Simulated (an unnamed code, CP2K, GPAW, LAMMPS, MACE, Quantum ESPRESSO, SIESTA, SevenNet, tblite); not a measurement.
**GPAW runs on glassy 94B2O3-6CaO (mol %) (77 atoms)**

Wanted: GPAW inputs and outputs for glassy 94B2O3-6CaO (mol %) (77 atoms), checked against a plane-wave reference.

Method: the method is named at each step, in GPAW 26.7.0.

### Step 1. The structure

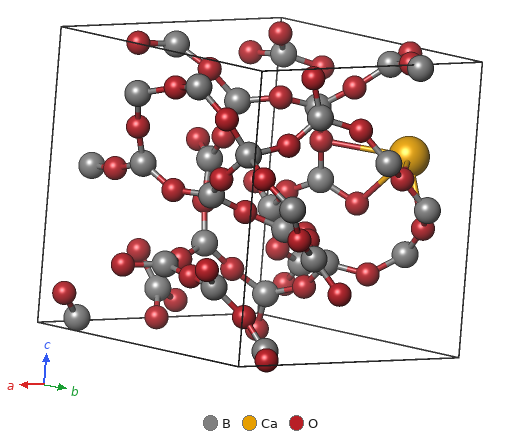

The starting structure, seen from a free direction (boron grey, calcium orange, oxygen red). Some periodic images of atoms are drawn too.

The cell holds 77 atoms: 30 B, 1 Ca and 46 O. Cell: a = 9.702 Å, b = 9.702 Å, c = 9.702 Å, α = 90.0°, β = 90.0°, γ = 90.0°. 77 atoms (30 B, 1 Ca, 46 O) placed at random at 1.98 g/cm³, melted at 3000 K for 20 ps at fixed volume with the Buckingham and Coulomb pair potential of Guillot and Sator (Geochim. Cosmochim. Acta 71, 1249 (2007)) with the boron terms of Wang et al. (J. Non-Cryst. Solids 498, 294 (2018)). Quenched from 3000 K to 300 K at 20 K/ps and fixed volume, held 10 ps at zero pressure.

The yardstick, on the same geometry:

* method: Kohn-Sham DFT, PBE, SSSP efficiency 1.3.0 pseudopotentials, plane waves (Quantum ESPRESSO 7.5); sssp-pbe-1.3.0-efficiency, cutoffs 60/480 Ry, Γ point
* r.m.s. force component: 0.9424 eV/Å
* longest force: 4.225 eV/Å
* pressure: -9.69 GPa
* gap (highest filled to lowest empty level): 3.852 eV
* time: 2.3 min on 2 MPI ranks of Arm Neoverse V2, shared host
* CPU time: 4.6 min

### Step 2. PBE, LCAO dzp, h 0.18 Å

Method: Kohn-Sham DFT, PBE, PAW, atomic orbitals (dzp).

The input, run.py:

```python
import numpy as np
from ase.io import read
from gpaw import GPAW, FermiDirac

atoms = read("structure.xyz")
atoms.calc = GPAW(
    mode="lcao",
    basis="dzp",
    h=0.18,
    xc="PBE",
    kpts={"size": (1, 1, 1), "gamma": True},
    occupations=FermiDirac(0.05),
    maxiter=200,
    symmetry={"point_group": False},
    txt="gpaw.txt",
)
energy = atoms.get_potential_energy(force_consistent=True)
forces = atoms.get_forces()
print(f"energy {energy:.6f} eV")
print("forces (eV/A)")
for i, (a, f) in enumerate(zip(atoms, forces)):
    print(f"{i:4d} {a.symbol:2s} {f[0]:10.5f} {f[1]:10.5f} {f[2]:10.5f}")
print(f"Fermi level {atoms.calc.get_fermi_level():.4f} eV")
for k in range(len(atoms.calc.get_ibz_k_points())):
    for s in range(atoms.calc.get_number_of_spins()):
        e = atoms.calc.get_eigenvalues(kpt=k, spin=s)
        n = np.searchsorted(e, atoms.calc.get_fermi_level())
        print(f"k {k} spin {s} levels about the Fermi level:", np.round(e[max(n - 6, 0):n], 4).tolist(), "|", np.round(e[n:n + 6], 4).tolist())
```

The input, structure.xyz:

```xyz
77
Lattice="9.70233 0.00000 0.00000 0.00000 9.70233 0.00000 0.00000 0.00000 9.70233" Properties=species:S:1:pos:R:3 pbc="T T T"
B 3.72375 9.64305 6.47805
B 0.78589 7.60595 3.09010
B 6.65366 2.26064 9.37798
B 1.61757 7.08833 9.28736
B 5.28622 3.91023 7.71442
B 8.71551 0.78569 0.23916
B 7.30508 5.19987 4.88309
B 2.62361 9.61045 9.56330
B 4.84457 2.32759 5.56448
B 3.12202 5.42195 7.68910
B 8.15956 6.58352 2.09832
B 2.74508 5.98576 2.63030
B 1.96365 2.33225 3.87327
B 0.33279 2.21029 1.98762
B 5.01902 0.54304 1.05717
B 9.33345 3.49682 8.02276
B 7.82328 3.80807 2.42713
B 9.11514 6.13410 8.63071
B 6.00468 8.90606 3.29627
B 3.14152 3.66535 1.28672
B 7.88004 0.02086 5.09401
B 1.97307 2.35844 8.92546
B 7.82813 7.37154 6.53588
B 5.54197 8.18013 7.81426
B 5.06471 6.39374 3.86997
B 5.30358 2.90051 2.90138
B 8.18033 2.77487 5.58670
B 1.68520 9.46579 4.84505
B 7.20379 8.21768 0.20821
B 2.10114 4.73095 5.15951
Ca 0.73485 7.36756 6.26858
O 8.13647 1.41237 5.22383
O 4.36149 8.88685 7.46119
O 7.95135 5.20714 2.23978
O 5.08732 2.49233 4.21256
O 2.12064 0.94394 8.77265
O 2.49214 6.41033 8.44782
O 1.60302 2.40472 2.53279
O 6.07599 5.54566 4.34325
O 0.34298 6.61321 9.53370
O 1.31845 5.70371 4.49693
O 6.10286 3.34187 8.70658
O 5.75135 1.38054 0.25090
O 1.91893 7.12025 2.40695
O 2.48535 5.02600 6.50211
O 1.95531 8.41939 9.51828
O 4.19150 3.11600 2.05233
O 8.08757 9.27446 0.09780
O 5.23402 3.32033 6.46292
O 5.45669 9.66566 2.23086
O 2.39997 3.47838 4.59066
O 8.58782 7.01469 7.67959
O 7.11210 9.33277 4.01356
O 2.56782 9.10777 5.84313
O 8.00103 1.89428 9.40544
O 7.35233 7.24716 1.18989
[... 17 atom lines left out ...]
O 8.99387 3.06856 2.33069
O 9.16162 7.25472 2.78796
O 0.02668 1.18310 1.13993
O 3.76499 5.96625 3.63236
```

On the command line:

```sh
$ OMP_NUM_THREADS=1 python run.py > output.txt
```

The log of the run:

```text
energy -577.471389 eV
forces (eV/A)
   0 B     1.61581    0.04788   -0.02616
   1 B     0.05967   -2.35542   -1.15718
   2 B    -0.88900   -1.48151   -0.12422
   3 B     0.61399    1.08367   -0.40938
   4 B    -0.99825   -1.10561    0.53301
   5 B    -2.13813    1.52060    1.52311
   6 B    -0.24054    2.81022    1.88775
   7 B     1.93280    0.89403    0.11317
   8 B    -0.04688   -0.24039   -0.02245
   9 B    -0.04602   -0.56633   -1.66120
  10 B     1.21853   -0.96500   -0.21316
  11 B    -0.13956   -0.27368    0.78441
  12 B    -1.00214    0.91643    1.73301
  13 B    -1.95224    1.05671    0.47524
  14 B    -0.36234   -0.75087   -0.90394
  15 B    -0.50368    0.84003   -1.88121
  16 B     0.50702    0.60759   -0.50465
  17 B     0.02310   -1.89705   -1.59249
  18 B    -0.71942   -0.21535    0.37182
  19 B     1.10486    0.80894    0.82420
  20 B    -0.63032    0.15662    0.00024
  21 B    -0.62788   -0.70393    1.82029
  22 B    -4.23118    0.45562   -1.34004
  23 B     2.35506    0.87421   -0.89979
[...]
69 O     1.08950   -0.19420    1.14641
  70 O    -0.97292   -0.43466    0.49492
  71 O     0.63482   -0.18418    1.05016
  72 O    -0.09768    0.37073    0.78328
  73 O     0.52914   -0.00044    0.22786
  74 O     0.76359    0.52674    0.15538
  75 O     0.44769   -2.19590   -1.35970
  76 O     0.51612   -0.40720   -0.75128
Fermi level 2.7550 eV
k 0 spin 0 levels about the Fermi level: [0.5876, 0.6764, 0.7954, 0.9516, 1.13, 1.3007] | [5.0223, 5.3179, 5.4401, 5.656, 5.8412, 5.8571]
```

gpaw.txt:

```text
Input parameters:
  mode=LCAO(),
  basis={'default': 'dzp'},
  h=0.18,
  kpts=MonkhorstPack(size=(1, 1, 1), gamma=True),
  maxiter=200,
  occupations=Occupations(name='fermi-dirac', width=0.05, fixmagmom=False),
  symmetry=Symmetry(point_group=False),
  xc=XC(name='PBE')
Unit cell  # Å
| periodic |        x |        y |        z |  lengths |    angles |
|----------|----------|----------|----------|----------|-----------|
|      yes | 9.702330 | 0.000000 | 0.000000 | 9.702330 | 90.000000 |
|      yes | 0.000000 | 9.702330 | 0.000000 | 9.702330 | 90.000000 |
|      yes | 0.000000 | 0.000000 | 9.702330 | 9.702330 | 90.000000 |
Number of symmetries: 1
Symmetry operations  # r_c * U_cc + t_c -> r_c
|   | kind |            matrix            |
|---|------|------------------------------|
| 0 |  E   |  1, 0, 0,  0, 1, 0,  0, 0, 1 |
BZ-sampling:
  Number of BZ points: 1
  Number of IBZ points: 1
  Monkhorst-Pack size: [1, 1, 1]
  Monkhorst-Pack shift: [0, 0, 0]
[... lines left out ...]
eigensolver:
density mixing:
  MSR1-Mixer
occupation numbers:
  Fermi-Dirac:
    width: 0.0500  # eV
FastPoissonSolver using
    Stencil: 6*3+1=19 point O(h^6) finite-difference Laplacian
xc functional:
  name: PBE with 2 nearest neighbor stencil
interpolation: tri-quintic # 5. degree polynomial
convergence criteria:
- Maximum [total energy] change in last 3 cyles: 0.0005 eV / valence electron
- Maximum integral of absolute [dens]ity change: 0.0001 electrons / valence electron
- Maximum integral of absolute [eigenst]ate change: 4e-08 eV^2 / valence electron
maximum number of iterations: 200
SCF iterations
|iter     |      energy | eigst |  dens |
|---------|-------------|-------|-------|
|iter:   1| -603.673224 |      c|       |
|iter:   2| -596.889261 |      c| -0.87 |
|iter:   3| -577.169607 |      c| -0.92 |
|iter:   4| -577.396730 |      c| -1.54 |
|iter:   5| -577.500583 |      c| -1.85 |
|iter:   6| -577.471905c|      c| -2.60 |
|iter:   7| -577.471517c|      c| -3.11 |
|iter:   8| -577.471394c|      c| -3.50 |
|iter:   9| -577.471389c|      c| -4.00 |
|iter:  10| -577.471389c|      c| -4.52c|
Converged in 10 steps
Energy contributions relative to reference atoms: (reference = -132474.762102)
Energy contributions:
  Kinetic:         354.564312
  Coulomb:        -382.345227
  Zero:             12.886436
  External:          0.000000
  Xc:             -562.576911
  Entropy:          -0.000000
  Spinorbit:         0.000000
  ----------------------------
  Free energy:    -577.471389
  Extrapolated:   -577.471389
dipole moment: (-35.201274, 43.928158, -2.525079)  # |e|*Ang
Fermi level: 2.755
Eigenvalues  # (at kpt = [0.000, 0.000, 0.000])
| band index |      eig [eV] | occ [0-2] |
|------------|---------------|-----------|
|          0 |       -38.968 |     2.000 |
|        ... |               |           |
|        180 |         0.453 |     2.000 |
|        181 |         0.514 |     2.000 |
[...]
|        195 |         6.098 |     0.000 |
|        ... |               |           |
|        229 |         9.535 |     0.000 |
Gap: 3.722 eV
Transition (v -> c):
  (s=0, k=0, n=187, [0.00, 0.00, 0.00]) -> (s=0, k=0, n=188, [0.00, 0.00, 0.00])
No difference between direct/indirect transitions
```

Banners, paths, timers and routine set-up lines are dropped from the logs unmarked, and long logs keep their key lines alone; longer cuts are marked.

Against the reference:

| Quantity | Value |
| --- | --- |
| r.m.s. force component | 0.9793 eV/Å |
| r.m.s. difference of force components | 154.1 meV/Å |
| longest difference of force vectors | 541.2 meV/Å |
| force difference over r.m.s. force | 16.35 % |
| slope of forces against the reference's | 1.027 |
| correlation of force components | 0.9879 |
| gap (highest filled to lowest empty level) | 3.722 eV |
| gap difference | -0.1305 eV |

Length of the force difference by element (eV/Å):

```csv
element,atoms,mean,most
B,30,0.13,0.25
Ca,1,0.14,0.14
O,46,0.30,0.54
```

Levels nearest the highest filled one (eV from it): -0.71, -0.62, -0.51, -0.35, -0.17, 0.00, 3.72, 4.02, 4.14, 4.36, 4.54, 4.56.

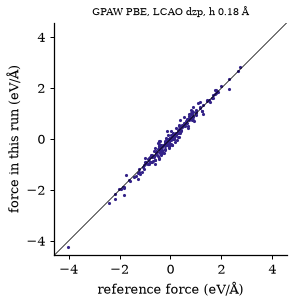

Force components against those of the reference; the line marks equality.

The surroundings of Ca31, the only Ca atom, nearest first, numbered as they follow in the input and with coordinates relative to it.

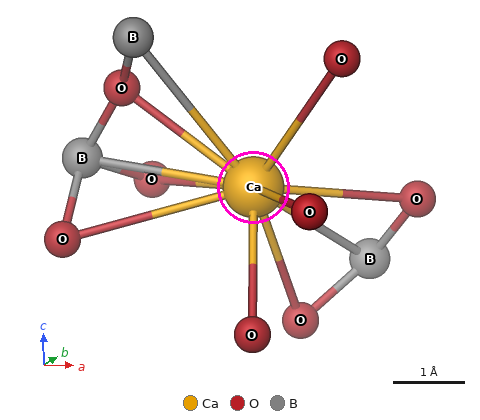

The atoms of the table, within 3.0 Å (arrows a, b, c point along x, y, z); some may hide others; the central atom is ringed.

```csv
atom,x,y,z,distance (Å),Fx,Fy,Fz (eV/Å)
Ca31,0.00,0.00,0.00,0.00,0.64,-1.35,-1.18
O52,-1.85,-0.35,1.41,2.35,1.76,0.86,2.09
O60,0.23,1.18,-2.18,2.49,0.06,1.15,1.92
O41,0.58,-1.66,-1.77,2.50,0.99,-1.40,1.97
O65,-2.08,1.38,-0.30,2.51,1.46,-0.41,0.73
O54,1.83,1.74,-0.43,2.56,-0.66,-1.58,0.96
B23,-2.61,0.00,0.27,2.62,-4.23,0.46,-1.34
B28,0.95,2.10,-1.42,2.71,1.25,2.69,-2.50
O69,-2.51,-1.10,-0.69,2.82,1.00,-0.79,-0.60
O45,1.75,-2.34,0.23,2.93,-0.01,0.23,0.87
O37,1.76,-0.96,2.18,2.96,0.16,-0.47,-0.23
B18,-1.32,-1.23,2.36,2.97,0.02,-1.90,-1.59
```

Atoms are counted from 1 here, from 0 in the log.

Forces lie 16 % from the reference's.

The forces add up to 0.81 eV/Å instead of zero, usually a sign of too coarse a grid.

### Step 3. PBE, LCAO szp(dzp), h 0.18 Å

Method: Kohn-Sham DFT, PBE, PAW, atomic orbitals (szp(dzp)).

run.py: that of step 2 with these lines changed.

```diff
@@ -7,3 +7,3 @@
     mode="lcao",
-    basis="dzp",
+    basis="szp(dzp)",
     h=0.18,
```

structure.xyz is that of step 2.

The log of the run:

```text
energy -527.590835 eV
forces (eV/A)
   0 B     1.49823    0.10444    0.29195
   1 B     0.09246   -2.49958   -1.26111
   2 B    -0.65020   -1.16824   -0.07266
   3 B     0.69674    0.85872    0.22473
   4 B    -0.76544   -0.60105    0.75784
   5 B    -1.46684    1.27334    1.20700
   6 B    -0.06476    2.85485    1.70907
   7 B     1.74350    0.93976    0.13414
   8 B    -0.17186   -0.29759   -0.02299
   9 B    -0.46743   -0.65320   -1.73180
  10 B     0.77216   -1.17157   -0.10788
  11 B    -0.59047   -0.41207    0.96140
  12 B    -0.35944    1.02466    2.20239
  13 B    -1.47794    1.08315    0.45389
  14 B    -0.34368   -0.63684   -0.72632
  15 B    -1.12929    0.51701   -1.52175
  16 B     0.64235    0.67660   -0.18964
  17 B    -0.55123   -1.75434   -1.39147
  18 B    -0.77442   -0.15159    0.12601
  19 B     0.69641    0.54414    0.64399
  20 B    -0.25783    0.26778    0.23253
  21 B    -0.40330   -0.73174    1.41333
  22 B    -4.47373    0.90677   -1.64659
  23 B     2.00954    0.52349   -1.20505
[...]
69 O     1.51143    0.08812    1.47663
  70 O    -0.90798   -0.51307    0.46827
  71 O     0.61159   -0.19348    1.13093
  72 O    -0.36108    0.29558    0.85254
  73 O     0.48698    0.06381    0.32626
  74 O     0.68528    0.73575    0.47833
  75 O     0.86502   -2.64883   -1.49023
  76 O     0.23274   -0.67545   -0.27923
Fermi level 2.9924 eV
k 0 spin 0 levels about the Fermi level: [0.2388, 0.3665, 0.4312, 0.5901, 1.014, 1.2627] | [4.5406, 4.789, 4.8374, 5.1797, 5.2857, 5.3915]
```

gpaw.txt:

```text
Input parameters:
  mode=LCAO(),
  basis={'default': 'szp(dzp)'},
  h=0.18,
  kpts=MonkhorstPack(size=(1, 1, 1), gamma=True),
  maxiter=200,
  occupations=Occupations(name='fermi-dirac', width=0.05, fixmagmom=False),
  symmetry=Symmetry(point_group=False),
  xc=XC(name='PBE')
Unit cell  # Å
| periodic |        x |        y |        z |  lengths |    angles |
[... lines left out ...]
  Fermi-Dirac:
[... lines left out ...]
convergence criteria:
- Maximum [total energy] change in last 3 cyles: 0.0005 eV / valence electron
[... lines left out ...]
Converged in 9 steps
[... lines left out ...]
  Free energy:    -527.590835
  Extrapolated:   -527.590835
dipole moment: (-34.935924, 44.671451, -1.712058)  # |e|*Ang
Fermi level: 2.992
Eigenvalues  # (at kpt = [0.000, 0.000, 0.000])
| band index |      eig [eV] | occ [0-2] |
|------------|---------------|-----------|
|          0 |       -39.255 |     2.000 |
|        ... |               |           |
|        180 |         0.094 |     2.000 |
|        181 |         0.203 |     2.000 |
[...]
|        195 |         5.673 |     0.000 |
|        ... |               |           |
|        229 |         9.683 |     0.000 |
Gap: 3.278 eV
Transition (v -> c):
  (s=0, k=0, n=187, [0.00, 0.00, 0.00]) -> (s=0, k=0, n=188, [0.00, 0.00, 0.00])
No difference between direct/indirect transitions
```

Compared with the plane-wave run:

```yaml
r_m_s_force_component: 1.042 eV/Å
r_m_s_difference_of_force_components: 416.2 meV/Å
longest_difference_of_force_vectors: 1652 meV/Å
force_difference_over_r_m_s_force: 44.16 %
slope_of_forces_against_the_reference_s: 1.014
correlation_of_force_components: 0.9169
spacing_of_highest_filled_and_lowest_empty_level: 3.278 eV
gap_difference: -0.5742 eV
```

This is a coarse setting, run to see what it loses.

Against the first run (16 %), the force difference from the reference is 44 %, with 700 basis functions against 1017: the smaller basis costs accuracy.

The forces add up to 0.77 eV/Å instead of zero, usually a sign of too coarse a grid.

### Step 4. Side by side

Differences are against the plane-wave reference, forces as r.m.s. over components; share is that over the reference's r.m.s. force, slope the least-squares factor from reference forces to these. Total energies of different programs have different zeros and aren't compared.

```csv
run,"Δ force, r.m.s. (meV/Å)",share (%),slope,Δ gap (eV),cores,CPU time,memory (GiB)
reference,-,-,-,-,2,4.6 min,2.2
"GPAW PBE, LCAO dzp, h 0.18 Å",154,16.4,1.027,-0.131,1,-,-
"GPAW PBE, LCAO szp(dzp), h 0.18 Å (coarse)",416,44.2,1.014,-0.574,1,-,-
```

Rows marked coarse were listed beforehand as settings not expected to be converged; some can still land near the reference.

CPU time is summed over cores on a shared host, where runs went side by side, so it is rough. Memory under MPI is the largest rank's times the ranks.

### Step 5. Summary of results

- nearest in forces: GPAW PBE, LCAO dzp, h 0.18 Å, 16 %

In words: The PBE run in local orbitals, coarse settings apart, differs by 16 % (GPAW PBE, LCAO dzp, h 0.18 Å); basis, grid and potentials can all enter. Runs with settings chosen to be coarse differ by 44 % (GPAW PBE, LCAO szp(dzp), h 0.18 Å), their programs' other errors included. Of the electronic-structure runs, GPAW PBE, LCAO dzp, h 0.18 Å comes nearest, at 16 %. At the same functional, gaps differ from the reference's 3.85 eV by between -0.57 and -0.13 eV. The quench rate of 20 K/ps is many orders above laboratory rates, so the cell is likely richer in defects and strain than a real sample. The network of bonds at the start is that of the classical potential that made the cell, and needn't be the one that DFT or experiment would give. The reference's stress is far from hydrostatic: its diagonal is -9.3, -13.2, -6.6 GPa, compression counted positive. The electronic-structure runs sample only Γ, in a cell whose shortest periodic width is 10 Å.

[Also dropped from logs without a mark: logging warnings of Python, and SIESTA's first energy breakdown and zero terms.]

[Logs are printed without paths, hosts, clocks, repeated set-up lines and the standing remarks that a program may print on its own settings, such as how far it seeks lower states.]

[Hosts, paths, dates, database ids (printed as entryN), source tags and the programs' standing remarks are cut or masked in the printed files.]
